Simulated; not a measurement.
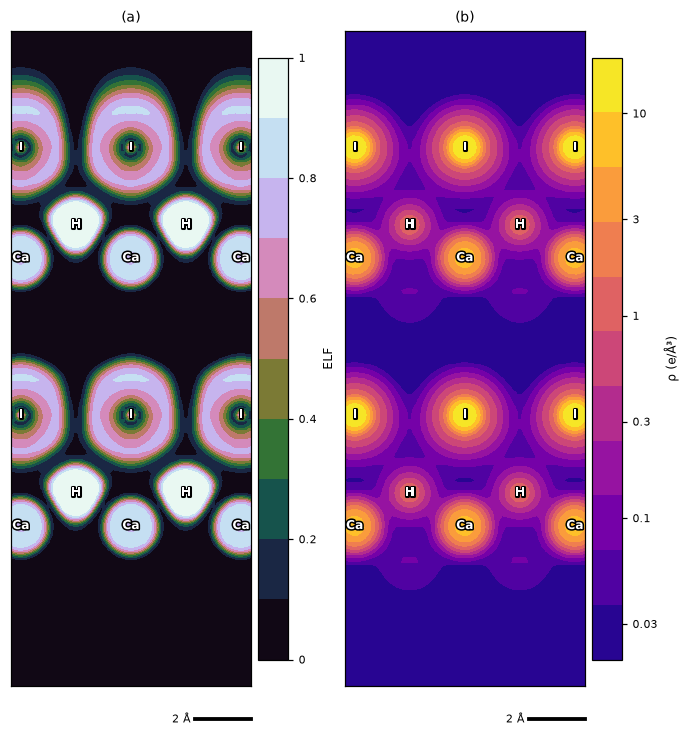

Figure. CaHI (slab). (a) ELF; (b) valence electron density on the (010) plane of the calculation cell, a cut from vacuum to vacuum.

A point of a scan over the structure, not its minimum.

Theory: DFT PBE+D3(BJ), scalar-relativistic, plane waves, PAW.

Question: What do the fields say about this system?

Answer:
- The plane passes through Ca, H and I nuclei.
- Ca–H (2.32 Å): ρ is about 0.2 e/Å³ halfway; the ELF climbs to about 1 towards the hydrogen.
- The density dies away to nearly zero in the vacuum.
- The features right at Ca lie inside the PAW spheres, where the map follows smoothed inner orbitals and isn't to be read closely.

Question: Does the calculation give a band gap?

Answer: It is gapped, with a Kohn–Sham gap of 3.8 eV on the k-point mesh, an upper bound to the gap of this method.

Cost: the PBE+D3(BJ) single point behind this (12 atoms in its input) took 8.7 s on 4 threads of Intel Xeon Platinum 8259CL (Skylake/Cascade Lake), with a peak memory of 1.1 GiB. The host was shared with other jobs. The program was a development build.
